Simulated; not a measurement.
# Magnetic order in a calculation of BaMn₂Bi₂

BaMn₂Bi₂ (space group I4/mmm, No. 139). Collinear spins, PBE. Red arrows stand for moments up, blue ones for moments down; the arrows' direction in space is only a way to draw them. Other atoms are drawn small. Thin lines mark a cell that repeats in the calculation.

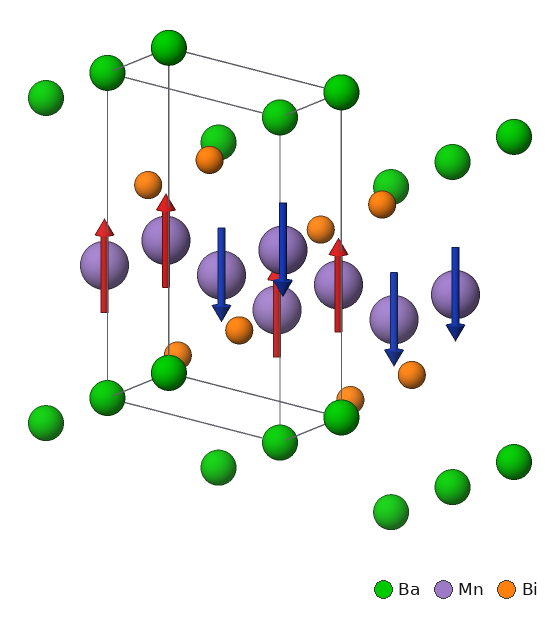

The Mn atoms carry 3.91 μB each, as the program attributes them to the atoms. Counted once each, as many moments point up as down, so the order is antiferromagnetic; the picture shows some atoms more than once. Seen from any one Mn atom, all four Mn at 3.18 Å are antiparallel; all four Mn at 4.49 Å are parallel; all four Mn at 6.35 Å are parallel. Whether this order is the lowest in energy takes runs of other orders to tell.

The run (SCF, PBE, spin-polarised, BaMn2Bi2, 5 atoms, k-mesh 10×10×10, cutoff 420 eV) took 36 s on 4 threads of Arm Neoverse V2, shared host.
